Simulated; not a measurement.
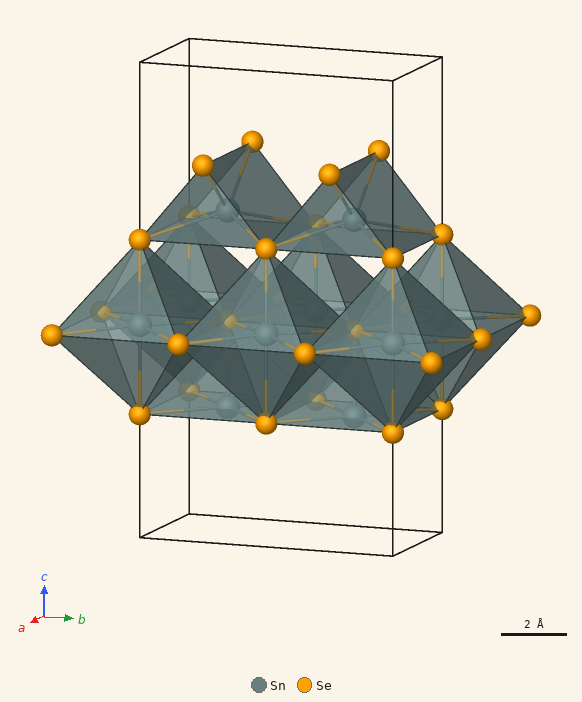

Fig. 1: The structure (polyhedral view of the 1 × 2 repeat of the cell, with the vacuum cut short, seen slightly off an axis; polyhedra are completed across the faces of the cell). An atom can appear more than once, as a periodic image.

Single-point calculation, with input and output: Sn3Se4 (part 1 of 2)

System: Sn3Se4 (slab, 7 atoms in the cell).
Method: DFT, revPBE, dispersion d3bj, plane waves, PAW, spin-polarised.

The structure derives from an entry of the Crystallography Open Database. Figures and captions count atoms from 1; the log counts them from 0 in places.

**The input**
```yaml
crystal:
  lattice:
    - [4.2041099665, 0.0, 0.0]
    - [0.0, 4.2041099665, 0.0]
    - [0.0, 0.0, 24.9455093324]
  atoms:
    - { symbol: Sn, position: [0.5, 0.5, 0.3407426919] }
    - { symbol: Se, position: [0.0, 0.0, 0.3407426919] }
    - { symbol: Sn, position: [0.0, 0.0, 0.4536177911] }
    - { symbol: Se, position: [0.5, 0.5, 0.4495237126] }
    - { symbol: Sn, position: [0.5, 0.5, 0.5889507315] }
    - { symbol: Se, position: [0.0, 0.0, 0.5609261397] }
    - { symbol: Se, position: [1.0, 0.5, 0.6607071505], spin: 2.0 }
kpoints:
  mp_grid: { grid: [6, 6, 1] }
hamiltonian:
  xc: revpbe
  dispersion: d3bj
scf:
  occupations: { method: gaussian, width: 0.05 }
output:
  forces: true
  eigenvalues: true
magnetization:
  spin_polarized: true
efield:
  axis: 3
  dipole_correction: true
  ramp_width: 0.04
```

Command:
```bash
dft run input.yaml --threads 2 --pin off --max-ram 5120MiB --backend cpu --events-out ev --progress --plain --runs-dir out
```

**Output**
```
Engine: dft, x86_64-unknown-linux-gnu
Pseudopotentials: kind: paw
Pseudopotential: Sn, paw, valence charge 14, recommended cutoff 420 eV (normal), Sn.paw
Pseudopotential: Se, paw, valence charge 16, recommended cutoff 420 eV (normal), Se.paw
Functional definition: revPBE
  parameter kappa = 1.245
  parameter beta = 0.06672455060314922
  exchange = pbe_x(kappa = kappa, mu = beta*pi^2/3)
  correlation = pbe_c(beta = beta)
Crystal: 7 atoms, lattice volume = 440.900 Å³
Basis set: ecut = 420 eV, 8527 PW (Γ), exchange–correlation on 60×60×360 points (8 copies of the dense FFT grid, shifted against one another)
Bands: 65, of which v1, the nominal top of the filled ones, is band 53 counted from 1 (52 counted from 0)
Symmetry: 4 space group operations
k-points: 16 of 36
Non-local potential: Sn, projectors of the file, l = 0: 2, l = 1: 2, l = 2: 2, l = 3: 2
Non-local potential: Se, projectors of the file, l = 0: 2, l = 1: 2, l = 2: 3, l = 3: 1
PAW form: soft (Blöchl's): semilocal exchange-correlation on the pseudo side does not see the compensation charge
PAW frozen core: Sn, regenerated for the run's functional, and the local potential with it (the file was generated under x = pbe(κ = 0.804, μ = 0.2195149727645171), c = pbe(β = 0.06672455060314922))
PAW frozen core: Se, regenerated for the run's functional, and the local potential with it (the file was generated under x = pbe(κ = 0.804, μ = 0.2195149727645171), c = pbe(β = 0.06672455060314922))
PAW one-centre angular grid: Sn, 590 points (default); XC on 64 Gauss nodes
PAW one-centre angular grid: Se, 590 points (default); XC on 64 Gauss nodes
Initial density: superposition of atomic densities (neutral atoms: chi_scale 0, normalization atom)
Starting moments: Σ|m| = 2 μB on 1 of 7 sites
Initial wavefunctions: pseudopotential atomic-orbital guess
Functional: x = revpbe(κ = 1.245, μ = 0.2195149727645171), c = pbe(β = 0.06672455060314922)
SCF iter   1: F=—  HF=-39989.869027 eV  |F-HF|=—  |Δ(HF+E_count)|=         —  Δρ=3.88e-2 (↑3.84e-2 ↓3.88e-2)  dr2=8.08e0  dr2_m=5.70e0  M=0.397 μB ∫|m|=0.477 μB  β_m=0.30  ethr=3.10e-3  p=-0.000 e·Å  D=-1.14e-6 V/Å  ΔV_dip=0.00 eV  dr2_dipole=2.93e0  V_vac-E_F(+/−)=5.61/5.61 eV  ⟨swp⟩=9.2  Hψ=9013  notcnv=0  defer=8
efield: sawtooth ramp at fractional position 0.9807 (placed from the atoms, in the widest stretch of the axis that holds none; the zero of the levels goes with the place), width 0.0400; the density the first Hamiltonian is built on has a dipole p = -0.000 e·Å; the dipole correction subtracts the counter field D = -1.14e-6 V/Å, which shifts the + side's vacuum level by +0.00 eV against the − side's; the planar-averaged density in the ramp window peaks in size at 4.2e-6 e/Å³
preconditioner: auto → LDOS  [metal: Δε(μ)=0.033 eV  Ē_g=16.112 eV  σ=0.050 eV  W_gap=0.35  n_scr=80 (ndim 8)  ℏωp=14.4 eV  f_vac=0.551  D(μ)=6.40/eV (n_scr^D=32)]
spin=Collinear: LDOS preconditioning applied to the charge; magnetization (m = ρ↑ − ρ↓) channel mixes plain (no charge-response kernel on spin).
SCF iter   2: F=—  HF=-39989.862856 eV  |F-HF|=—  |Δ(HF+E_count)|=   6.17e-3  Δρ=2.74e-2 (↑2.71e-2 ↓2.74e-2)  dr2=5.68e0  dr2_m=2.80e0  M=0.378 μB ∫|m|=0.446 μB  β_m=0.30  ethr=3.10e-3  p=-0.031 e·Å  D=-1.29e-2 V/Å  ΔV_dip=0.32 eV  dr2_dipole=2.17e0  V_vac-E_F(+/−)=5.63/5.31 eV  ⟨swp⟩=2.0  Hψ=2524  notcnv=0  defer=80  κ⁻¹=1.0e0(r=1)
SCF iter   3: F=—  HF=-39989.612459 eV  |F-HF|=—  |Δ(HF+E_count)|=   2.50e-1  Δρ=1.90e-2 (↑1.88e-2 ↓1.90e-2)  dr2=4.80e-1  dr2_m=1.37e0  M=0.568 μB ∫|m|=0.631 μB  β_m=0.30  ethr=3.10e-3  p=-0.166 e·Å  D=-6.83e-2 V/Å  ΔV_dip=1.70 eV  dr2_dipole=4.26e-3  V_vac-E_F(+/−)=5.64/3.93 eV  ⟨swp⟩=3.3  Hψ=2989  notcnv=0  defer=79  κ⁻¹=4.8e-3(r=2)
SCF iter   4: F=—  HF=-39989.616154 eV  |F-HF|=—  |Δ(HF+E_count)|=   3.69e-3  Δρ=1.31e-2 (↑1.30e-2 ↓1.31e-2)  dr2=1.58e-1  dr2_m=6.76e-1  M=0.574 μB ∫|m|=0.634 μB  β_m=0.30  ethr=4.53e-4  p=-0.151 e·Å  D=-6.18e-2 V/Å  ΔV_dip=1.54 eV  dr2_dipole=2.58e-2  V_vac-E_F(+/−)=5.69/4.15 eV  ⟨swp⟩=3.0  Hψ=3080  notcnv=0  defer=138  κ⁻¹=1.4e-3(r=3)
SCF iter   5: F=—  HF=-39989.635259 eV  |F-HF|=—  |Δ(HF+E_count)|=   1.91e-2  Δρ=9.16e-3 (↑9.10e-3 ↓9.16e-3)  dr2=1.60e-2  dr2_m=3.33e-1  M=0.566 μB ∫|m|=0.629 μB  β_m=0.30  ethr=1.49e-4  p=-0.167 e·Å  D=-6.84e-2 V/Å  ΔV_dip=1.71 eV  dr2_dipole=6.13e-4  V_vac-E_F(+/−)=5.72/4.02 eV  ⟨swp⟩=2.1  Hψ=2553  notcnv=0  defer=138  κ⁻¹=3.3e-4(r=4)
SCF iter   6: F=—  HF=-39989.654654 eV  |F-HF|=—  |Δ(HF+E_count)|=   1.94e-2  Δρ=6.41e-3 (↑6.41e-3 ↓6.39e-3)  dr2=7.15e-3  dr2_m=1.65e-1  M=0.556 μB ∫|m|=0.621 μB  β_m=0.30  ethr=1.51e-5  p=-0.165 e·Å  D=-6.75e-2 V/Å  ΔV_dip=1.68 eV  dr2_dipole=1.14e-3  V_vac-E_F(+/−)=5.73/4.04 eV  ⟨swp⟩=2.1  Hψ=2983  notcnv=0  defer=136  κ⁻¹=9.3e-5(r=5)
SCF iter   7: F=—  HF=-39989.665621 eV  |F-HF|=—  |Δ(HF+E_count)|=   1.10e-2  Δρ=4.50e-3 (↑4.50e-3 ↓4.48e-3)  dr2=2.30e-3  dr2_m=8.13e-2  M=0.551 μB ∫|m|=0.617 μB  β_m=1.20  ethr=6.74e-6  p=-0.159 e·Å  D=-6.55e-2 V/Å  ΔV_dip=1.63 eV  dr2_dipole=2.79e-5  V_vac-E_F(+/−)=5.73/4.09 eV  ⟨swp⟩=2.0  Hψ=2280  notcnv=0  defer=136
Mixer restart at iter 7: flushing history
spin-set hold released at iteration 7 (site moments contracting): the magnetisation degrees of freedom join the quasi-Newton model from the next iteration; the mixer history was flushed
SCF iter   8: F=—  HF=-39989.653797 eV  |F-HF|=—  |Δ(HF+E_count)|=   1.18e-2  Δρ=9.29e-4 (↑9.29e-4 ↓9.14e-4)  dr2=1.84e-3  dr2_m=3.25e-3  M=0.518 μB ∫|m|=0.585 μB  β_m=0.32  ethr=2.17e-6  p=-0.160 e·Å  D=-6.55e-2 V/Å  ΔV_dip=1.63 eV  dr2_dipole=3.23e-7  V_vac-E_F(+/−)=5.72/4.09 eV  ⟨swp⟩=3.0  Hψ=2935  notcnv=0  defer=136
density mixer auto → msr1: a metal under ldos (density of states about μ 0.79 of a free-electron gas's, 80 screened modes)
SCF iter   9: F=—  HF=-39989.664156 eV  |F-HF|=—  |Δ(HF+E_count)|=   1.04e-2  Δρ=9.60e-4 (↑9.60e-4 ↓9.52e-4)  dr2=1.27e-3  dr2_m=3.57e-3  M=0.516 μB ∫|m|=0.584 μB  β_m=0.65  ethr=1.73e-6  p=-0.160 e·Å  D=-6.55e-2 V/Å  ΔV_dip=1.63 eV  dr2_dipole=1.01e-6  V_vac-E_F(+/−)=5.72/4.09 eV  ⟨swp⟩=2.0  Hψ=2488  notcnv=0  defer=136
SCF iter  10: F=—  HF=-39989.677018 eV  |F-HF|=—  |Δ(HF+E_count)|=   1.29e-2  Δρ=1.22e-4 (↑1.16e-4 ↓1.22e-4)  dr2=3.27e-4  dr2_m=3.48e-5  M=0.517 μB ∫|m|=0.586 μB  β_m=0.83  ethr=1.19e-6  p=-0.159 e·Å  D=-6.54e-2 V/Å  ΔV_dip=1.63 eV  dr2_dipole=9.86e-6  V_vac-E_F(+/−)=5.72/4.09 eV  ⟨swp⟩=2.5  Hψ=3187  notcnv=0  defer=136
SCF iter  11: F=—  HF=-39989.677132 eV  |F-HF|=—  |Δ(HF+E_count)|=   1.13e-4  Δρ=4.57e-5 (↑4.57e-5 ↓4.19e-5)  dr2=9.44e-5  dr2_m=1.86e-6  M=0.517 μB ∫|m|=0.586 μB  β_m=0.91  ethr=3.09e-7  p=-0.159 e·Å  D=-6.53e-2 V/Å  ΔV_dip=1.63 eV  dr2_dipole=3.96e-6  V_vac-E_F(+/−)=5.72/4.09 eV  ⟨swp⟩=2.0  Hψ=2435  notcnv=0  defer=136
SCF iter  12: F=—  HF=-39989.677098 eV  |F-HF|=—  |Δ(HF+E_count)|=   3.31e-5  Δρ=2.14e-5 (↑2.14e-5 ↓1.87e-5)  dr2=2.63e-5  dr2_m=6.47e-8  M=0.516 μB ∫|m|=0.586 μB  β_m=0.73  ethr=8.90e-8  p=-0.159 e·Å  D=-6.53e-2 V/Å  ΔV_dip=1.63 eV  dr2_dipole=1.08e-6  V_vac-E_F(+/−)=5.71/4.08 eV  ⟨swp⟩=2.0  Hψ=2538  notcnv=0  defer=136
SCF iter  13: F=—  HF=-39989.677093 eV  |F-HF|=—  |Δ(HF+E_count)|=   5.13e-6  Δρ=1.02e-5 (↑1.02e-5 ↓6.88e-6)  dr2=1.71e-6  dr2_m=2.06e-7  M=0.516 μB ∫|m|=0.586 μB  β_m=0.86  ethr=2.48e-8  p=-0.159 e·Å  D=-6.52e-2 V/Å  ΔV_dip=1.63 eV  dr2_dipole=1.25e-7  V_vac-E_F(+/−)=5.71/4.08 eV  ⟨swp⟩=2.0  Hψ=3659  notcnv=0  defer=136
SCF iter  14: F=—  HF=-39989.677094 eV  |F-HF|=—  |Δ(HF+E_count)|=   3.35e-7  Δρ=4.73e-6 (↑3.76e-6 ↓4.73e-6)  dr2=5.87e-7  dr2_m=2.42e-8  M=0.516 μB ∫|m|=0.586 μB  β_m=0.72  ethr=1.62e-9  p=-0.159 e·Å  D=-6.52e-2 V/Å  ΔV_dip=1.63 eV  dr2_dipole=5.85e-9  V_vac-E_F(+/−)=5.71/4.08 eV  ⟨swp⟩=2.1  Hψ=3011  notcnv=0  defer=136
SCF iter  15: F=—  HF=-39989.677094 eV  |F-HF|=—  |Δ(HF+E_count)|=   2.83e-8  Δρ=1.73e-6 (↑1.55e-6 ↓1.73e-6)  dr2=3.71e-8  dr2_m=7.63e-9  M=0.516 μB ∫|m|=0.586 μB  β_m=0.77  ethr=9.43e-11  p=-0.159 e·Å  D=-6.52e-2 V/Å  ΔV_dip=1.63 eV  dr2_dipole=3.34e-9  V_vac-E_F(+/−)=5.71/4.08 eV  ⟨swp⟩=13.2  Hψ=10610  notcnv=0
SCF iter  16: F=—  HF=-39989.677094 eV  |F-HF|=—  |Δ(HF+E_count)|=   2.80e-8  Δρ=7.55e-7 (↑7.55e-7 ↓6.97e-7)  dr2=6.27e-9  dr2_m=1.67e-9  M=0.516 μB ∫|m|=0.586 μB  β_m=0.82  ethr=3.50e-11  p=-0.159 e·Å  D=-6.52e-2 V/Å  ΔV_dip=1.63 eV  dr2_dipole=1.30e-10  V_vac-E_F(+/−)=5.71/4.08 eV  ⟨swp⟩=5.7  Hψ=6446  notcnv=0
SCF iter  17: F=—  HF=-39989.677094 eV  |F-HF|=—  |Δ(HF+E_count)|=   9.08e-9  Δρ=3.31e-7 (↑3.01e-7 ↓3.31e-7)  dr2=1.63e-9  dr2_m=3.05e-10  M=0.516 μB ∫|m|=0.586 μB  β_m=0.74  ethr=5.91e-12  p=-0.159 e·Å  D=-6.52e-2 V/Å  ΔV_dip=1.63 eV  dr2_dipole=6.09e-10  V_vac-E_F(+/−)=5.71/4.08 eV  ⟨swp⟩=4.9  Hψ=6176  notcnv=0
SCF iter  18: F=-39989.677094 eV  HF=-39989.677094 eV  |F-HF|=8.00e-11  |Δ(HF+E_count)|=   1.36e-9  Δρ=1.60e-7 (↑1.43e-7 ↓1.60e-7)  dr2=3.70e-10  dr2_m=7.19e-11  M=0.516 μB ∫|m|=0.586 μB  ethr=1.54e-12  p=-0.159 e·Å  D=-6.52e-2 V/Å  ΔV_dip=1.63 eV  dr2_dipole=3.48e-11  V_vac-E_F(+/−)=5.71/4.08 eV  ⟨swp⟩=4.2  Hψ=5192  notcnv=0
SCF 1 converged in 18 iterations: F = -39989.677094 eV  dr2 = 3.70e-10
  greatest PAW one-centre occupation: 1.000 electrons in one spin orbital (limit 2), on the Se atom at site 6 (counted from 0), in its partial waves of l = 2
```

Run time: the run behind this (7 atoms in its input) took 34 s of wall time on 2 threads of Intel Xeon 6975P-C (Granite Rapids), with a peak memory of 1.1 GiB. The host was shared, so the time is rough. The program was a development build.
